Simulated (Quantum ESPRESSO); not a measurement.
# Magnetic state of EuP from several starts

A self-consistent run ends on one state, which hangs on the start. Several orders of EuP are started in Quantum ESPRESSO and their energies compared.

Program: Quantum ESPRESSO 7.5. Level of theory: PBE with U = 7.5 eV on Eu f (atomic projectors); plane waves with SSSP 1.3 efficiency PBE potentials, no spin-orbit coupling. Results are calculated unless marked as measured.

## (1) The structure

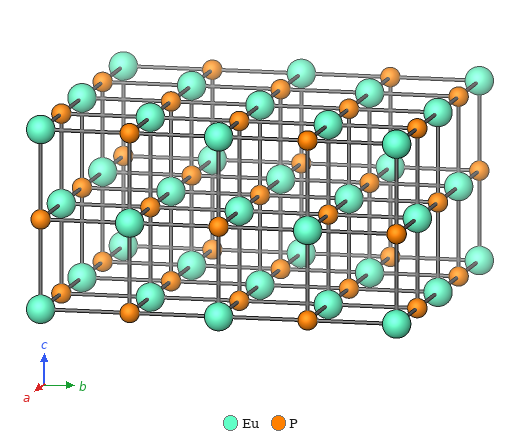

The cell as given, slightly off an axis (europium green, phosphorus orange). 2×2×1 cells are drawn. This picture shows the conventional cell, with its axes. Some periodic images of atoms are drawn too.

Structure file:

```cif
data_structure
_symmetry_space_group_name_H-M 'Fm-3m'
_symmetry_Int_Tables_number 225
_cell_length_a 5.9161
_cell_length_b 5.9161
_cell_length_c 5.9161
_cell_angle_alpha 90.000
_cell_angle_beta 90.000
_cell_angle_gamma 90.000
_cell_volume 207.07
loop_
_atom_site_label
_atom_site_type_symbol
_atom_site_symmetry_multiplicity
_atom_site_Wyckoff_symbol
_atom_site_fract_x
_atom_site_fract_y
_atom_site_fract_z
_atom_site_occupancy
Eu1 Eu 4 a 0.00000 0.00000 0.00000 1
P1 P 4 b 0.50000 0.00000 0.00000 1
```

The cell comes from Materials Project 2023-11-01, a database of computed structures, and need not be the stable phase.

## (2) Start 1: ferro +

The signs are those of the starting moments on the seeded atoms, the atoms that are given a moment.

Contents of pw.in:

```
&CONTROL
  calculation = 'scf'
  prefix = 'pwscf'
  outdir = './tmp'
  pseudo_dir = './pseudo'
  disk_io = 'nowf'
/
&SYSTEM
  ibrav = 0
  nat = 2
  ntyp = 2
  ecutwfc = 50
  ecutrho = 400
  nbnd = 21
  occupations = 'smearing'
  smearing = 'fd'
  degauss = 0.00367493
  nspin = 2
  starting_magnetization(1) = 0.4118
  starting_magnetization(2) = 0
/
&ELECTRONS
  conv_thr = 4d-09
  electron_maxstep = 150
  mixing_beta = 0.3
/
ATOMIC_SPECIES
Eu    151.9640 Eu.paw.z_17.atompaw.wentzcovitch.v1.2.upf
P      30.9738 P.pbe-n-rrkjus_psl.1.0.0.UPF
CELL_PARAMETERS bohr
   0.0000000000    5.5899484678    5.5899484678
   5.5899484678    0.0000000000    5.5899484678
   5.5899484678    5.5899484678    0.0000000000
ATOMIC_POSITIONS crystal
Eu      0.0000000000    0.0000000000    0.0000000000
P       0.5000000000    0.5000000000    0.5000000000
K_POINTS automatic
8 8 8 0 0 0
HUBBARD {atomic}
U Eu-4f 7.5000
```

The run is started by

```sh
OMP_NUM_THREADS=1 mpirun -n 2 pw.x -nk 2 -in pw.in > pw.out
```

What it wrote:

```text
Program PWSCF v.7.5 starts

     file Eu.paw.z_17.atompaw.wentzcovitch.v1.2.upf: wavefunction(s)  6S 0P 5D 0D 4F 0F renormalized
     Message from routine setup:
     using ibrav=0 with symmetry is DISCOURAGED, use correct ibrav instead

     K-points division:     npool     =       2
     Subspace diagonalization in iterative solution of the eigenvalue problem:

     G-vector sticks info
     --------------------
     sticks:   dense  smooth     PW     G-vecs:    dense   smooth      PW
     Sum        1723     859    253                47183    16625    2741

     Using Slab Decomposition

     bravais-lattice index     =            0
     lattice parameter (alat)  =       7.9054  a.u.
     unit-cell volume          =     349.3441 (a.u.)^3
     number of atoms/cell      =            2
     number of atomic types    =            2
     number of electrons       =        22.00
     number of Kohn-Sham states=           21
     kinetic-energy cutoff     =      50.0000  Ry
     charge density cutoff     =     400.0000  Ry
     scf convergence threshold =      4.0E-09
     mixing beta               =       0.3000
     number of iterations used =            8  plain     mixing
     Exchange-correlation= PBE
                           (   1   4   3   4   0   0   0)
     Hubbard projectors: atomic
     Hubbard parameters of DFT+U (Dudarev formulation) in eV:
     U(Eu-4f) =  7.5000

     Internal variables: lda_plus_u =T, lda_plus_u_kind = 0

     Internal variables: orbital_resolved =F, hub_pot_fix =F, apply_U = F

     celldm(1)=   7.905381  celldm(2)=   0.000000  celldm(3)=   0.000000
     celldm(4)=   0.000000  celldm(5)=   0.000000  celldm(6)=   0.000000

     crystal axes: (cart. coord. in units of alat)
               a(1) = (   0.000000   0.707107   0.707107 )
               a(2) = (   0.707107   0.000000   0.707107 )
               a(3) = (   0.707107   0.707107   0.000000 )

     reciprocal axes: (cart. coord. in units 2 pi/alat)
               b(1) = ( -0.707107  0.707107  0.707107 )
               b(2) = (  0.707107 -0.707107  0.707107 )
               b(3) = (  0.707107  0.707107 -0.707107 )

     PseudoPot. # 1 for Eu read from file:
     Eu.paw.z_17.atompaw.wentzcovitch.v1.2.upf
     Pseudo is Projector augmented-wave + core cor, Zval = 17.0
     Generated using ATOMPAW code
     Shape of augmentation charge: BESSEL
     Using radial grid of 1109 points,  8 beta functions with:
                l(1) =   0
                l(2) =   0
                l(3) =   1
                l(4) =   1
                l(5) =   2
                l(6) =   2
                l(7) =   3
                l(8) =   3
     Q(r) pseudized with 0 coefficients

     PseudoPot. # 2 for P  read from file:
     P.pbe-n-rrkjus_psl.1.0.0.UPF
     Pseudo is Ultrasoft + core correction, Zval =  5.0
     Generated using "atomic" code by A. Dal Corso  v.5.1
     Using radial grid of 1147 points,  6 beta functions with:
                l(1) =   0
                l(2) =   0
                l(3) =   1
                l(4) =   1
                l(5) =   2
                l(6) =   2
     Q(r) pseudized with 0 coefficients

     atomic species   valence    mass     pseudopotential
     Eu               17.00   151.96400     Eu( 1.00)
     P                 5.00    30.97380     P ( 1.00)

     Starting magnetic structure
     atomic species   magnetization
     Eu              0.412
     P               0.000

     48 Sym. Ops., with inversion, found

   Cartesian axes

     site n.     atom                  positions (alat units)
         1        Eu     tau(   1) = (   0.0000000   0.0000000   0.0000000  )
         2        P      tau(   2) = (   0.7071068   0.7071068   0.7071068  )

     number of k points=    29  Fermi-Dirac smearing, width (Ry)=  0.0037
                       cart. coord. in units 2pi/alat
        k(    1) = (   0.0000000   0.0000000   0.0000000), wk =   0.0019531
        k(    2) = (   0.0883883   0.0883883  -0.0883883), wk =   0.0156250
        k(    3) = (   0.1767767   0.1767767  -0.1767767), wk =   0.0156250
        k(    4) = (   0.2651650   0.2651650  -0.2651650), wk =   0.0156250
        k(    5) = (  -0.3535534  -0.3535534   0.3535534), wk =   0.0078125
        [... 24 further k-points ...]

     Dense  grid:    47183 G-vectors     FFT dimensions: (  54,  54,  54)

     Smooth grid:    16625 G-vectors     FFT dimensions: (  36,  36,  36)

     Generating pointlists ...
     new r_m :   0.2917 (alat units)  2.3059 (a.u.) for type    1
     new r_m :   0.2917 (alat units)  2.3059 (a.u.) for type    2

     Initial potential from superposition of free atoms

     starting charge      21.9951, renormalised to      22.0000

     STARTING HUBBARD OCCUPATIONS:

     =================== HUBBARD OCCUPATIONS ===================
     ------------------------ ATOM    1 ------------------------
     Tr[ns(  1)] (up, down, total) =   6.00000  0.00000  6.00000
     Atomic magnetic moment for atom   1 =   6.00000
     [... lines left out ...]
     Number of occupied Hubbard levels =    6.0000

     Atomic wfc used for Hubbard projectors are NOT orthogonalized

     Starting wfcs are   36 randomized atomic wfcs
     Checking if some PAW data can be deallocated...

     Self-consistent Calculation

     iteration #  1     ecut=    50.00 Ry     beta= 0.30
     Davidson diagonalization with overlap
     ethr =  1.00E-02,  avg # of iterations =  3.9

     =================== HUBBARD OCCUPATIONS ===================
     ------------------------ ATOM    1 ------------------------
     Tr[ns(  1)] (up, down, total) =   6.99608  0.01107  7.00715
     Atomic magnetic moment for atom   1 =   6.98502
     [... lines left out ...]
     Number of occupied Hubbard levels =    7.0071

     total energy              =    -656.50135570 Ry
     estimated scf accuracy    <       0.52309575 Ry

     total magnetization       =     7.52 Bohr mag/cell
     absolute magnetization    =     7.52 Bohr mag/cell

     iteration #  2     ecut=    50.00 Ry     beta= 0.30
     Davidson diagonalization with overlap
     ethr =  2.38E-03,  avg # of iterations =  2.2

     total energy              =    -656.62422593 Ry
     estimated scf accuracy    <       0.09533961 Ry

     total magnetization       =     7.17 Bohr mag/cell
     absolute magnetization    =     7.18 Bohr mag/cell

     iteration #  3     ecut=    50.00 Ry     beta= 0.30
     Davidson diagonalization with overlap
     ethr =  4.33E-04,  avg # of iterations =  4.8

     total energy              =    -656.65078991 Ry
     estimated scf accuracy    <       0.04189157 Ry

     total magnetization       =     6.81 Bohr mag/cell
     absolute magnetization    =     6.96 Bohr mag/cell

     [... further iterations left out ...]

     iteration # 13     ecut=    50.00 Ry     beta= 0.30
     Davidson diagonalization with overlap
     ethr =  1.65E-09,  avg # of iterations =  3.3

     total energy              =    -656.67168530 Ry
     estimated scf accuracy    <       0.00000069 Ry

     total magnetization       =     6.61 Bohr mag/cell
     absolute magnetization    =     7.05 Bohr mag/cell

     iteration # 14     ecut=    50.00 Ry     beta= 0.30
     Davidson diagonalization with overlap
     ethr =  1.65E-09,  avg # of iterations =  1.7

     total energy              =    -656.67168528 Ry
     estimated scf accuracy    <       0.00000059 Ry

     total magnetization       =     6.61 Bohr mag/cell
     absolute magnetization    =     7.05 Bohr mag/cell

     iteration # 15     ecut=    50.00 Ry     beta= 0.30
     Davidson diagonalization with overlap
     ethr =  1.65E-09,  avg # of iterations =  1.7

     total energy              =    -656.67168538 Ry
     estimated scf accuracy    <       0.00000001 Ry

     total magnetization       =     6.61 Bohr mag/cell
     absolute magnetization    =     7.05 Bohr mag/cell

     iteration # 16     ecut=    50.00 Ry     beta= 0.30
     Davidson diagonalization with overlap
     ethr =  6.79E-11,  avg # of iterations =  3.0

     Magnetic moment per site  (integrated on atomic sphere of radius R)
     atom   1 (R=0.292)  charge= 14.6606  magn=  6.7076
     atom   2 (R=0.292)  charge=  4.1743  magn= -0.1992

     End of self-consistent calculation

     =================== HUBBARD OCCUPATIONS ===================
     ------------------------ ATOM    1 ------------------------
     Tr[ns(  1)] (up, down, total) =   6.82237  0.01168  6.83405
     Atomic magnetic moment for atom   1 =   6.81069
     [... lines left out ...]
     Number of occupied Hubbard levels =    6.8340

     [... lines left out ...]
     the Fermi energy is     8.7389 ev

!    total energy              =    -656.67168540 Ry
     estimated scf accuracy    <          5.6E-10 Ry
     smearing contrib. (-TS)   =      -0.00152202 Ry
     internal energy E=F+TS    =    -656.67016337 Ry

     The total energy is F=E-TS. E is the sum of the following terms:
     one-electron contribution =     -88.54649705 Ry
     hartree contribution      =      59.72554620 Ry
     xc contribution           =     -25.73278496 Ry
     ewald contribution        =    -145.34134716 Ry
     Hubbard energy            =       0.05046525 Ry
     one-center paw contrib.   =    -456.82554567 Ry

     total magnetization       =     6.61 Bohr mag/cell
     absolute magnetization    =     7.05 Bohr mag/cell

     convergence has been achieved in  16 iterations

=------------------------------------------------------------------------------=
   JOB DONE.
=------------------------------------------------------------------------------=
```

The job ended after 63 s (2 MPI ranks of Arm Neoverse V2, shared host; peak memory 0.58 GiB; 2.1 min of CPU time).

Spin moment in the atom's sphere by atom:

| atom | spin moment in the atom's sphere (μB) |
| --- | --- |
| Eu1 | 6.71 |
| P2 | -0.20 |

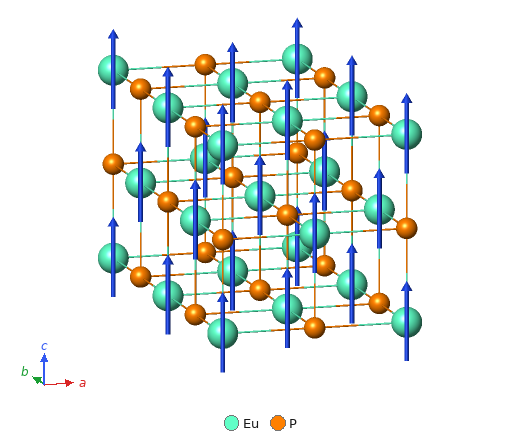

Spin moment in the atom's sphere as arrows, the longest 6.71 μB. Up and down stand for the sign. Arrows give size and sign along the axis of quantisation, drawn up and down the page. 1×2×1 conventional cells are drawn. Some periodic images of atoms are drawn too.

Numbers from this step:

| Item | Value |
| --- | --- |
| smearing term TS | 0.02071 eV |
| magnetization | 6.614 μB |
| absolute magnetization | 7.052 μB |
| final state | ferromagnetic |

(Part 1 of 3 ends here.)

[Logs and program files are shortened in this print: banners, set-up blocks, solver, clock and traceback lines can be left out without a mark of their own.]

[Logs are printed without paths, hosts, clocks, repeated set-up lines and the standing remarks that a program may print on its own settings, such as how far it seeks lower states.]

[Hosts, paths, dates, database ids (printed as entryN), source tags and the programs' standing remarks are cut or masked in the printed files.]

[Where a cell is said to come from a database of computed structures, the database is the Materials Project.]
